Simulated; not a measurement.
# YbBi₂ClO₄: which moments are parallel?

YbBi₂ClO₄ (space group P4/mmm, No. 123). Collinear spins, PBEsol+U. Arrows show the moments; their direction in space is only a way to draw them. Other atoms are drawn small. Thin lines mark a cell that repeats in the calculation.

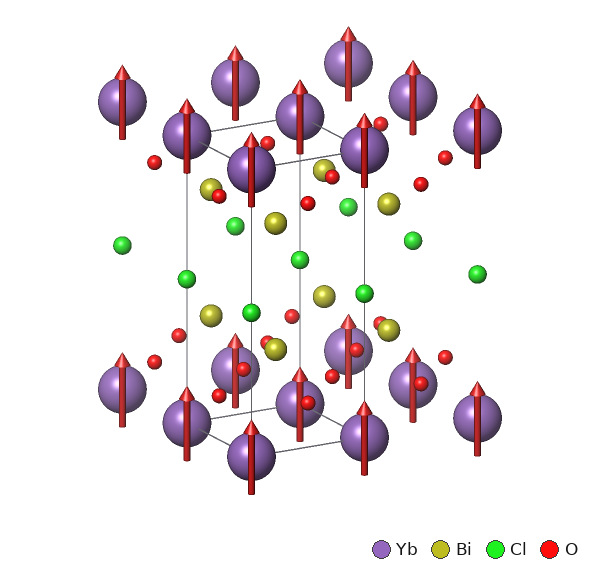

The Yb atoms carry 0.95 μB each, as the program attributes them to the atoms. The cell that ran holds one such atom, so the moments of all Yb atoms are parallel by construction. One run doesn't tell whether another order has a lower energy.

Cost of the run (SCF, PBEsol+U, spin-polarised, YbBi2ClO4, 8 atoms, k-mesh 8×8×4, cutoff 420 eV): 22 s of wall time on 8 threads of Arm Neoverse V2, shared host.
